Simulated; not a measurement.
## Be12Fe: single-point calculation

Be12Fe (13 atoms in the cell), computed with DFT PBE, scalar-relativistic, plane waves, PAW, spin-polarised.

The structure derives from a Materials Project entry. It belongs to a series of runs on one base structure; here: structure listed in a database for this formula (I4/mmm, No. 139). Figures and captions count atoms from 1; the log counts them from 0 in places.

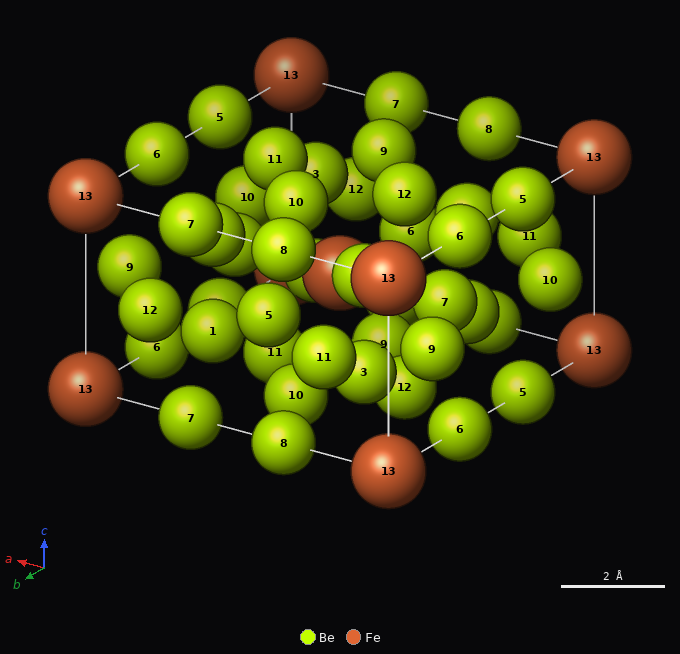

**Figure 1.** The structure as given in the input (spheres-only view of the cell 2 times as large as that of the calculation, set on its symmetry axes, seen at an oblique angle; atoms are numbered from 1 in the order of the input).

## Input
```yaml
crystal:
  lattice:
    - [-3.5849272475, 3.5849272475, 2.062065195]
    - [3.5849272475, -3.5849272475, 2.062065195]
    - [3.5849272475, 3.5849272475, -2.062065195]
  atoms:
    - { symbol: Be, position: [0.0, 0.0, 0.5] }
    - { symbol: Be, position: [0.5, 0.5, 0.5] }
    - { symbol: Be, position: [0.0, 0.5, 0.0] }
    - { symbol: Be, position: [0.5, 0.0, 0.0] }
    - { symbol: Be, position: [0.34667066, 0.0, 0.34667066] }
    - { symbol: Be, position: [0.65332934, 0.0, 0.65332934] }
    - { symbol: Be, position: [0.0, 0.65332934, 0.65332934] }
    - { symbol: Be, position: [0.0, 0.34667066, 0.34667066] }
    - { symbol: Be, position: [0.2864676, 0.5, 0.7864676] }
    - { symbol: Be, position: [0.7135324, 0.5, 0.2135324] }
    - { symbol: Be, position: [0.5, 0.7135324, 0.2135324] }
    - { symbol: Be, position: [0.5, 0.2864676, 0.7864676] }
    - { symbol: Fe, position: [0.0, 0.0, 0.0], spin: 4.0 }
basis:
  ecutwfc: 420
kpoints:
  mp_grid: { grid: [6, 6, 6] }
hamiltonian:
  xc: pbe
scf:
  occupations: { method: gaussian, width: 0.1 }
  lower_state_search: "off"
output:
  forces: true
  stress: true
  eigenvalues: true
  populations: true
magnetization:
  spin_polarized: true
```

Run on 1 thread of Intel Xeon (Granite Rapids), 192 GiB of memory available, shared host.

Run as:
```bash
dft run input.yaml --threads 1 --pin off --max-ram 2560MiB --backend cpu --events-out ev --progress --plain --runs-dir out
```

## Output
```
Engine: dft, x86_64-unknown-linux-gnu
Pseudopotentials: kind: paw
Pseudopotential: Be, paw, valence charge 2, recommended cutoff 420 eV (normal), Be.paw
Pseudopotential: Fe, paw, valence charge 16, recommended cutoff 420 eV (normal), Fe.paw
Functional definition: PBE
  parameter kappa = 0.804
  parameter beta = 0.06672455060314922
  exchange = pbe_x(kappa = kappa, mu = beta*pi^2/3)
  correlation = pbe_c(beta = beta)
Crystal: 13 atoms, lattice volume = 106.004 Å³
Basis set: ecut = 420 eV, 2067 PW (Γ), exchange–correlation on 80×80×80 points (8 copies of the dense FFT grid, shifted against one another)
Bands: 35, of which v1, the nominal top of the filled ones, is band 20 counted from 1 (19 counted from 0)
Symmetry: 16 space group operations
Space group: I4/mmm (ITA 139), of the structure as read, at distance tolerance 4.7e-5 Å
Magnetic group: BNS 139.531 (UNI 1191), of the structure as read, at distance tolerance 4.7e-5 Å
k-points: 30 of 216
Non-local potential: Be, projectors of the file, l = 0: 2, l = 1: 2, l = 2: 1
Non-local potential: Fe, projectors of the file, l = 0: 3, l = 1: 2, l = 2: 3, l = 3: 1
PAW form: soft (Blöchl's): semilocal exchange-correlation on the pseudo side does not see the compensation charge
PAW one-centre angular grid: Be, 110 points (default); XC on 64 Gauss nodes
PAW one-centre angular grid: Fe, 590 points (default); XC on 64 Gauss nodes
Initial density: superposition of atomic densities (chi_scale 0.1, normalization cell)
Starting moments: Σ|m| = 4 μB on 1 of 13 sites
Initial wavefunctions: pseudopotential atomic-orbital guess
Functional: x = pbe(κ = 0.804, μ = 0.2195149727645171), c = pbe(β = 0.06672455060314922)
SCF iter   1: F=—  HF=-5595.525854 eV  |F-HF|=—  |Δ(HF+E_count)|=         —  Δρ=8.50e-2 (↑8.50e-2 ↓3.15e-2)  dr2=1.96e1  dr2_m=8.45e-1  M=2.389 μB ∫|m|=3.780 μB  β_m=0.30  ethr=3.10e-3  ⟨swp⟩=8.1  Hψ=12459  notcnv=0  defer=25
preconditioner: auto → Kerker (q_TF=auto, 2.319 Å⁻¹)  [metal: Δε(μ)=0.014 eV  Ē_g=8.922 eV  σ=0.100 eV  W_gap=0.08  n_scr=16 (ndim 8)  ℏωp=20.4 eV  f_vac=0.000  D(μ)=2.96/eV (n_scr^D=16)]
spin=Collinear: Kerker preconditioning applied to the charge; magnetization (m = ρ↑ − ρ↓) channel mixes plain (no charge-response kernel on spin).
SCF iter   2: F=—  HF=-5595.293922 eV  |F-HF|=—  |Δ(HF+E_count)|=   2.32e-1  Δρ=1.54e-1 (↑2.19e-2 ↓1.54e-1)  dr2=2.46e1  dr2_m=6.22e0  M=0.853 μB ∫|m|=2.168 μB  β_m=0.30  ethr=3.10e-3  ⟨swp⟩=3.0  Hψ=4339  notcnv=0  defer=498
SCF iter   3: F=—  HF=-5593.884827 eV  |F-HF|=—  |Δ(HF+E_count)|=    1.41e0  Δρ=5.13e-2 (↑5.13e-2 ↓2.02e-2)  dr2=2.81e0  dr2_m=1.11e0  M=2.053 μB ∫|m|=3.557 μB  β_m=0.30  ethr=3.10e-3  ⟨swp⟩=2.4  Hψ=4134  notcnv=0  defer=497
Mixer restart at iter 3: flushing history
spin-set hold released at iteration 3 (the charge has settled, or the pull on large starting moments outlasts its swing): the magnetisation degrees of freedom join the quasi-Newton model from the next iteration; the mixer history was flushed
SCF iter   4: F=—  HF=-5593.952639 eV  |F-HF|=—  |Δ(HF+E_count)|=   6.78e-2  Δρ=7.69e-2 (↑2.30e-2 ↓7.69e-2)  dr2=3.92e0  dr2_m=2.30e0  M=1.386 μB ∫|m|=2.772 μB  β_m=0.45  ethr=3.10e-3  ⟨swp⟩=2.3  Hψ=3218  notcnv=0  defer=495
SCF iter   5: F=—  HF=-5594.863231 eV  |F-HF|=—  |Δ(HF+E_count)|=   9.11e-1  Δρ=7.36e-2 (↑7.36e-2 ↓4.07e-2)  dr2=1.58e1  dr2_m=2.77e-1  M=1.953 μB ∫|m|=3.283 μB  β_m=0.05  ethr=3.10e-3  ⟨swp⟩=2.9  Hψ=3831  notcnv=0  defer=471
SCF iter   6: F=—  HF=-5593.952025 eV  |F-HF|=—  |Δ(HF+E_count)|=   9.11e-1  Δρ=2.50e-2 (↑2.50e-2 ↓2.01e-2)  dr2=8.28e-2  dr2_m=4.84e-1  M=1.404 μB ∫|m|=2.626 μB  β_m=0.24  ethr=3.10e-3  ⟨swp⟩=2.2  Hψ=3349  notcnv=0  defer=498
SCF iter   7: F=—  HF=-5594.042765 eV  |F-HF|=—  |Δ(HF+E_count)|=   9.07e-2  Δρ=2.62e-2 (↑1.39e-2 ↓2.62e-2)  dr2=3.22e-1  dr2_m=3.87e-1  M=1.109 μB ∫|m|=2.215 μB  β_m=0.24  ethr=2.07e-4  ⟨swp⟩=2.0  Hψ=2885  notcnv=0  defer=476
SCF iter   8: F=—  HF=-5594.103043 eV  |F-HF|=—  |Δ(HF+E_count)|=   6.03e-2  Δρ=1.17e-2 (↑1.17e-2 ↓8.75e-3)  dr2=1.13e-2  dr2_m=9.93e-2  M=0.978 μB ∫|m|=1.883 μB  β_m=0.62  ethr=2.07e-4  ⟨swp⟩=2.4  Hψ=3037  notcnv=0  defer=469
SCF iter   9: F=—  HF=-5594.126000 eV  |F-HF|=—  |Δ(HF+E_count)|=   2.30e-2  Δρ=9.21e-3 (↑7.58e-3 ↓9.21e-3)  dr2=6.00e-3  dr2_m=6.68e-2  M=0.903 μB ∫|m|=1.695 μB  β_m=0.81  ethr=2.83e-5  ⟨swp⟩=1.8  Hψ=2693  notcnv=0  defer=471
SCF iter  10: F=—  HF=-5594.146071 eV  |F-HF|=—  |Δ(HF+E_count)|=   2.01e-2  Δρ=9.40e-3 (↑3.64e-3 ↓9.40e-3)  dr2=3.80e-2  dr2_m=4.08e-2  M=0.826 μB ∫|m|=1.481 μB  β_m=0.62  ethr=1.50e-5  ⟨swp⟩=2.1  Hψ=2681  notcnv=0  defer=466
SCF iter  11: F=—  HF=-5594.164070 eV  |F-HF|=—  |Δ(HF+E_count)|=   1.80e-2  Δρ=3.76e-3 (↑3.76e-3 ↓1.88e-3)  dr2=9.83e-3  dr2_m=7.10e-3  M=0.712 μB ∫|m|=1.190 μB  β_m=0.81  ethr=1.50e-5  ⟨swp⟩=2.1  Hψ=3077  notcnv=0  defer=466
SCF iter  12: F=—  HF=-5594.173365 eV  |F-HF|=—  |Δ(HF+E_count)|=   9.29e-3  Δρ=1.54e-3 (↑1.02e-3 ↓1.54e-3)  dr2=3.03e-4  dr2_m=1.49e-3  M=0.534 μB ∫|m|=0.849 μB  β_m=0.90  ethr=1.50e-5  ⟨swp⟩=2.2  Hψ=3281  notcnv=0  defer=486
SCF iter  13: F=—  HF=-5594.174578 eV  |F-HF|=—  |Δ(HF+E_count)|=   1.21e-3  Δρ=1.02e-3 (↑6.40e-4 ↓1.02e-3)  dr2=2.60e-3  dr2_m=1.60e-4  M=0.438 μB ∫|m|=0.667 μB  β_m=0.90  ethr=7.57e-7  ⟨swp⟩=2.0  Hψ=3119  notcnv=0  defer=496
SCF iter  14: F=—  HF=-5594.174737 eV  |F-HF|=—  |Δ(HF+E_count)|=   1.58e-4  Δρ=3.00e-4 (↑3.00e-4 ↓2.89e-4)  dr2=2.04e-4  dr2_m=3.68e-5  M=0.447 μB ∫|m|=0.692 μB  β_m=0.95  ethr=7.57e-7  ⟨swp⟩=2.0  Hψ=2905  notcnv=0  defer=497
SCF iter  15: F=—  HF=-5594.174821 eV  |F-HF|=—  |Δ(HF+E_count)|=   8.46e-5  Δρ=5.51e-4 (↑3.13e-4 ↓5.51e-4)  dr2=8.37e-4  dr2_m=1.79e-5  M=0.427 μB ∫|m|=0.660 μB  β_m=0.88  ethr=5.10e-7  ⟨swp⟩=2.1  Hψ=2523  notcnv=0  defer=497  recentre
SCF iter  16: F=—  HF=-5594.174790 eV  |F-HF|=—  |Δ(HF+E_count)|=   3.15e-5  Δρ=2.04e-4 (↑2.04e-4 ↓1.39e-4)  dr2=1.41e-4  dr2_m=2.66e-6  M=0.432 μB ∫|m|=0.666 μB  β_m=0.83  ethr=5.10e-7  ⟨swp⟩=2.0  Hψ=1878  notcnv=0  defer=497
SCF iter  17: F=—  HF=-5594.174794 eV  |F-HF|=—  |Δ(HF+E_count)|=   3.91e-6  Δρ=3.26e-5 (↑3.26e-5 ↓3.13e-5)  dr2=1.10e-6  dr2_m=7.47e-7  M=0.423 μB ∫|m|=0.652 μB  β_m=0.91  ethr=3.53e-7  ⟨swp⟩=1.6  Hψ=1749  notcnv=0  defer=497
SCF iter  18: F=—  HF=-5594.174803 eV  |F-HF|=—  |Δ(HF+E_count)|=   9.58e-6  Δρ=2.68e-5 (↑2.68e-5 ↓2.46e-5)  dr2=3.01e-6  dr2_m=6.95e-8  M=0.420 μB ∫|m|=0.646 μB  β_m=0.91  ethr=2.74e-9  ⟨swp⟩=2.0  Hψ=2842  notcnv=0  defer=498
iter 19 did not close the SCF: its close was put off for a magnetic moment that had not settled (scf_convergence_deferred on its scf_iter line)
SCF iter  19: F=-5594.174803 eV  HF=-5594.174803 eV  |F-HF|=3.24e-8  |Δ(HF+E_count)|=   1.09e-7  Δρ=4.32e-6 (↑3.28e-6 ↓4.32e-6)  dr2=4.26e-8  dr2_m=6.54e-9  M=0.418 μB ∫|m|=0.644 μB  β_m=0.96  ethr=2.50e-10  ⟨swp⟩=9.3  Hψ=10524  notcnv=0
iter 20 met the thresholds in force, and the SCF goes on: an eigenvalue changes by 0.76 meV, over its tolerance of 0.50 meV (output.eigenvalues, Limitations)
SCF iter  20: F=-5594.174803 eV  HF=-5594.174803 eV  |F-HF|=1.35e-8  |Δ(HF+E_count)|=   1.58e-8  Δρ=1.85e-6 (↑1.56e-6 ↓1.85e-6)  dr2=1.39e-8  dr2_m=1.15e-10  M=0.418 μB ∫|m|=0.643 μB  β_m=0.95  ethr=1.06e-10  ⟨swp⟩=1.7  Hψ=5202  notcnv=0
SCF iter  21: F=-5594.174803 eV  HF=-5594.174803 eV  |F-HF|=2.39e-10  |Δ(HF+E_count)|=  3.97e-10  Δρ=2.94e-7 (↑1.67e-7 ↓2.94e-7)  dr2=2.50e-10  dr2_m=5.10e-12  M=0.418 μB ∫|m|=0.643 μB  ethr=3.47e-11  ⟨swp⟩=1.1  Hψ=3982  notcnv=0
SCF 1 converged in 21 iterations: F = -5594.174803 eV  dr2 = 2.50e-10
  greatest PAW one-centre occupation: 1.000 electrons in one spin orbital (limit 2), on the Fe atom at site 12 (counted from 0), in its partial waves of l = 0
```

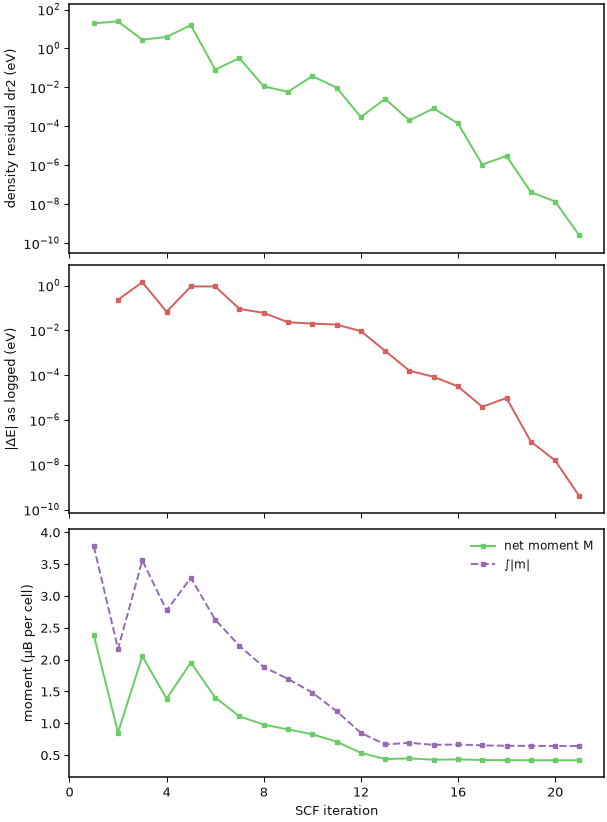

**Figure 2.** Convergence of the self-consistent field: density residual dr2, size of the energy change and magnetic moment against the SCF iteration. The residual falls unevenly and jumps up by a factor of two or more 6 times on the way down. The net moment goes from 2.4 to 0.4 μB per cell.

```
SCF converged after 21 iterations
an eigenvalue changed by more than its tolerance at an iteration that met the thresholds in force, so the SCF went on 1 time: the last check found none over its tolerance
Magnetization: 0.4180 μB (20.2090 up, 19.7910 down)
Absolute magnetization: 0.6441 μB (∫|ρ↑−ρ↓|, with the PAW one-centre terms)
Spin contamination: 0.0247 ħ² per cell (⟨S²⟩ above its minimum at these occupations)
Per-site moments (μB) at R_I (Å): [(0.00041089728762418463, 0.8506018929375002), (0.00041089728762425484, 0.8506018929375002), (0.0004108972876244122, 0.8506018929375002), (0.00041089728762413883, 0.8506018929375002), (-0.004316210804682584, 0.8996247539795181), (-0.004316210804682602, 0.8996247539795181), (-0.00431621080468267, 0.8996247539795181), (-0.004316210804682674, 0.8996247539795181), (-0.005269988700309397, 0.8597750129898604), (-0.0052699887003094205, 0.8597750129898606), (-0.005269988700309311, 0.8597750129898606), (-0.00526998870030937, 0.8597750129898604), (0.4782657060357978, 1.025301003327817)]
Free energy (F): -5594.174803 eV
Harris-Foulkes:  -5594.174803 eV  (|F-HF|=2.39e-10)
Internal energy: -5594.160299 eV  (E = F + TS)
E sigma→0 (E₀):  -5594.167551 eV
Entropy (-TS):   -0.014505 eV (-1.116 meV/atom)
Fermi energy:    8.836771 eV
--- Per-component energies (eV) ---
  E_band       = -265.237414
  E_kinetic    = 604.098003
  E_local      = -3605.065082  (includes V_loc(G=0)·N_el)
  E_nonlocal   = 271.507234
  E_hartree    = 1590.178417
  E_xc         = -355.821812
  E_vxc        = -402.100909  (∫ρ·V_xc dr)
  E_paw        = -2080.091861  (= ΣΔE_a)
  E_vpaw       = -314.033105  (= ΣTr[D̂ρ^β])
  E_aug_tail   = 0.000872  (compensation charges beyond the density's cutoff)
  E_ewald      = -2018.966071
  E_smearing   = -0.014505  (= −TS)
  E_closure    = -0.000000  (closes the sum)
  Σ components = -5594.174803   (vs F -5594.174803, Δ=0.00e0)
--- Forces (eV/Å), atoms counted from 1 ---
  atom   1  Be    -0.00000000    -0.00000000    -0.00000000
  atom   2  Be    -0.00000000    -0.00000000     0.00000000
  atom   3  Be     0.00000000    -0.00000000     0.00000000
  atom   4  Be    -0.00000000    -0.00000000    -0.00000000
  atom   5  Be    -0.00000000    -0.11133504     0.00000000
  atom   6  Be     0.00000000     0.11133504     0.00000000
  atom   7  Be     0.11133504     0.00000000     0.00000000
  atom   8  Be    -0.11133504     0.00000000    -0.00000000
  atom   9  Be     0.00000000     0.24964231    -0.00000000
  atom  10  Be    -0.00000000    -0.24964231     0.00000000
  atom  11  Be    -0.24964231     0.00000000    -0.00000000
  atom  12  Be     0.24964231     0.00000000     0.00000000
  atom  13  Fe    -0.00000000     0.00000000     0.00000000
  max |Σ_I F_I| component: 5.55e-17 eV/Å
--- Stress (GPa, compression-positive) ---
       -1.988317      -0.000000       0.000000
       -0.000000      -1.988317      -0.000000
        0.000000      -0.000000      -2.723647
  P = ⅓ Tr σ = -2.2334 GPa (-22.334 kbar)
--- Band table (eV; the first three rows and the last of 60) ---
  k-point 0 ↑: bands = ["-78.0660", "-44.1753", "-44.1753", "-44.0409", "-1.8942", "1.7461", "2.4944", "2.4944", "3.0073", "5.2166", "5.2166", "5.4566", "5.8235", "5.8235", "6.1858", "6.1858", "6.3981", "6.4248", "6.9954", "8.2070", "8.4419", "9.4557", "9.4557", "10.5114", "12.0131", "12.4782", "14.4981", "14.5755", "15.1240", "15.6190", "15.9242", "15.9242", "17.0659", "17.7096", "18.2392"]
  k-point 1 ↑: bands = ["-78.0660", "-44.1753", "-44.1753", "-44.0409", "-1.7737", "1.0451", "2.4243", "2.5819", "4.0579", "4.8093", "4.8185", "5.1518", "5.6003", "5.6790", "6.1504", "6.6694", "6.7707", "6.8797", "6.9130", "8.2794", "8.6208", "9.3671", "9.8101", "10.7948", "12.2056", "12.6698", "13.6161", "14.0173", "14.7965", "15.2522", "15.9662", "16.0486", "16.4916", "17.4639", "17.6316"]
  k-point 2 ↑: bands = ["-78.0660", "-44.1753", "-44.1753", "-44.0409", "-1.4163", "0.0482", "2.7497", "2.8257", "4.0572", "4.1486", "4.8351", "5.1982", "5.5929", "5.6127", "6.0732", "6.7981", "7.2862", "7.3233", "7.4692", "8.2879", "9.0732", "9.0767", "10.6567", "10.8122", "12.7256", "12.7327", "13.3464", "13.5526", "14.0306", "14.1171", "14.9721", "15.3611", "16.2318", "16.8182", "16.8974"]
  k-point 29 ↓: bands = ["-77.5231", "-43.6127", "-43.6127", "-43.5743", "0.0008", "0.1697", "0.1697", "0.8777", "4.3568", "4.7150", "5.1590", "6.3519", "6.3782", "6.4924", "6.4924", "6.9741", "7.0879", "9.5114", "9.5114", "9.6002", "9.6002", "10.4166", "10.5808", "10.6632", "11.3316", "11.5489", "11.5489", "12.6794", "13.3186", "13.4507", "13.4507", "13.5731", "14.6326", "14.6326", "15.8367"]
--- Löwdin populations: 13 sites ---
  site symbol       q [e]    m [muB]
     0     Be      1.2731    -0.0030
     1     Be      1.2731    -0.0030
     2     Be      1.2731    -0.0030
     3     Be      1.2731    -0.0030
     4     Be      1.2428     0.0027
     5     Be      1.2428     0.0027
     6     Be      1.2428     0.0027
     7     Be      1.2428     0.0027
     8     Be      1.2369    -0.0027
     9     Be      1.2369    -0.0027
    10     Be      1.2369    -0.0027
    11     Be      1.2369    -0.0027
    12     Fe     16.5014     0.4754
  spilling = 0.212184 (of n_electrons = 40.000000)
```

## File populations.tsv
```
# site	symbol	l	j	q_up	q_dn
# orbitals = lowdin
# n_electrons = 40.000000
# spilling = 0.212184
0	Be	0_2S	-	0.635067	0.638064
1	Be	0_2S	-	0.635067	0.638064
2	Be	0_2S	-	0.635067	0.638064
3	Be	0_2S	-	0.635067	0.638064
4	Be	0_2S	-	0.622749	0.620083
5	Be	0_2S	-	0.622749	0.620083
6	Be	0_2S	-	0.622749	0.620083
7	Be	0_2S	-	0.622749	0.620083
8	Be	0_2S	-	0.617071	0.619788
9	Be	0_2S	-	0.617071	0.619788
10	Be	0_2S	-	0.617071	0.619788
11	Be	0_2S	-	0.617071	0.619788
12	Fe	0_3S	-	0.997299	0.997356
12	Fe	0_4S	-	0.551709	0.546887
12	Fe	1_3P	-	2.999412	2.999394
12	Fe	2_3D	-	3.939973	3.469325
```

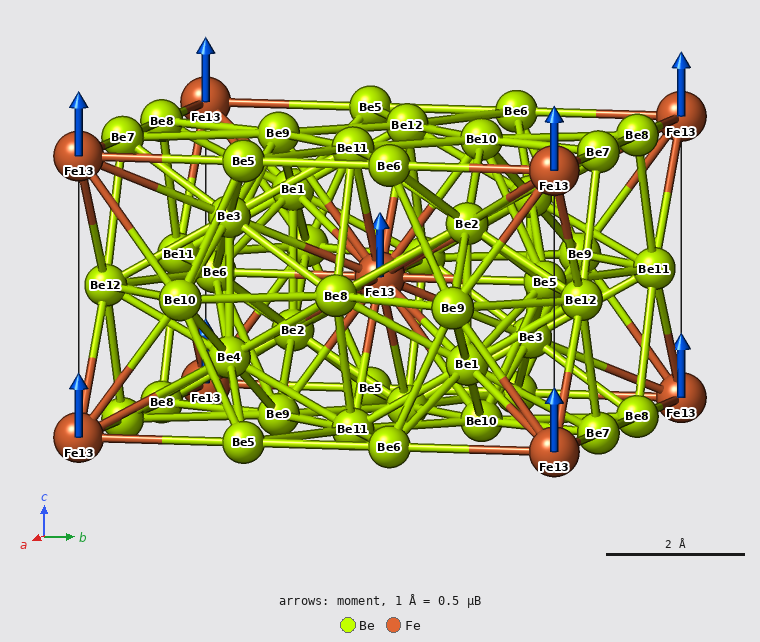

**Figure 3.** Magnetic moments of the sites as blue arrows (ball-and-stick view of the cell 2 times as large as that of the calculation, set on its symmetry axes, seen slightly off an axis; atoms are numbered from 1 in the order of the input); small moments hardly show. The run is collinear, so the axis drawn is arbitrary. Site moments: Fe13 (0.48 μB). They are counted near the atoms and needn't add up to the moment of the cell.

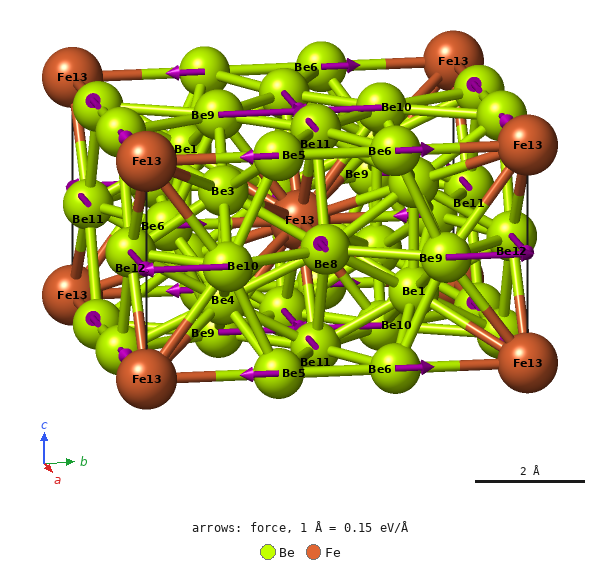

**Figure 4.** Forces on the atoms as pink arrows (ball-and-stick view of the cell 2 times as large as that of the calculation, set on its symmetry axes, seen slightly off an axis; atoms are numbered from 1 in the order of the input). The largest act on Be9, Be10, Be11, Be12 (0.25 eV/Å); Be5, Be6, Be7, Be8 (0.11 eV/Å). The geometry is not a stationary point of this energy.

## Summary

| quantity | value |
| --- | --- |
| outcome | converged |
| space group (tolerance 0.01 Å) | I4/mmm (139) |
| electrons treated | 40 |
| free energy | −5594.1748 eV |
| Fermi energy | 8.837 eV |
| gap on the k-point mesh | none (metallic) |
| net moment of the cell | 0.42 μB |
| integrated absolute moment | 0.64 μB |
| pressure | −2.23 GPa |
| largest force (length of the vector) | 0.250 eV/Å |
| wall time | 19 s |
| peak memory | 0.53 GiB |
